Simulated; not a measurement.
# How the atoms of TiClO vibrate

TiClO, orthorhombic, space group Pmmn (No. 59), a = 3.208 Å, b = 3.979 Å and c = 7.953 Å. Drawn are two of the zone-centre modes. The arrows give direction and relative size of each atom's displacement. Modes computed with PBEsol by linear response (a plane-wave cutoff of 420 eV and 14 × 12 × 6 k-points), at the computed lattice constants.

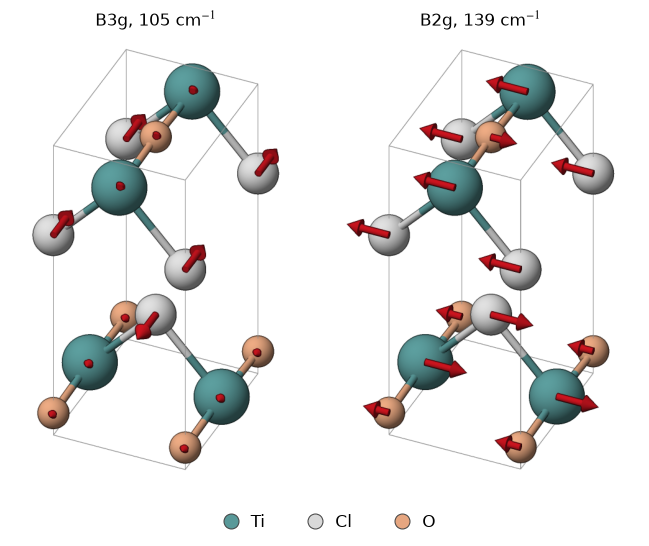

- The B3g mode at 105 cm⁻¹: Cl has 95 % of the kinetic energy.
- The B2g mode at 139 cm⁻¹: Ti has 53 % of the kinetic energy.

Its layers are held together partly by dispersion forces, which PBEsol leaves out, so spacings and soft modes between them are uncertain.

The run (DFPT phonons, PBEsol, TiClO, 6 atoms, k-mesh 14×12×6, cutoff 420 eV) took 8.4 s on 1 × NVIDIA GB200 (shared by up to 2 runs) with 16 threads of Arm Neoverse V2, shared host.
